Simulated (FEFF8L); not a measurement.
# EXAFS of CdS at the S K edge

Hawleyite (CdS), cubic, space group F4̄3m (No. 216), with a = 5.833 Å. The EXAFS of the S atoms was computed with FEFF from the structure: scattering paths within 5.2 Å, amplitude factor 1. Left: the oscillations, weighted by k². Right: the size of their Fourier transform over k from 3 to 11.5 1/Å. Ticks at the foot mark the neighbours' distances.

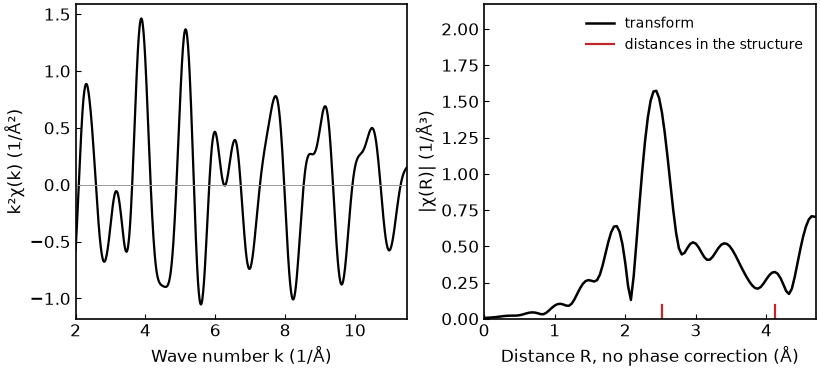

The nearest neighbours are four Cd at 2.53 Å and 12 S at 4.12 Å. The transform's peaks needn't stand at these distances: no phase correction is made, shells interfere, scattering over several neighbours adds peaks of its own, and a heavy neighbour alone can give two peaks. The highest peak lies at 2.42 Å. Thermal motion is put in for 150 K by a Debye model, whose Debye temperature of 270 K is assumed. As all pairs share one Debye temperature, stiff bonds come out too soft and soft ones too stiff.

Run time: 0.43 s on 1 thread of Arm Neoverse V2, shared host (FEFF8L, EXAFS paths, CdS, core hole full).
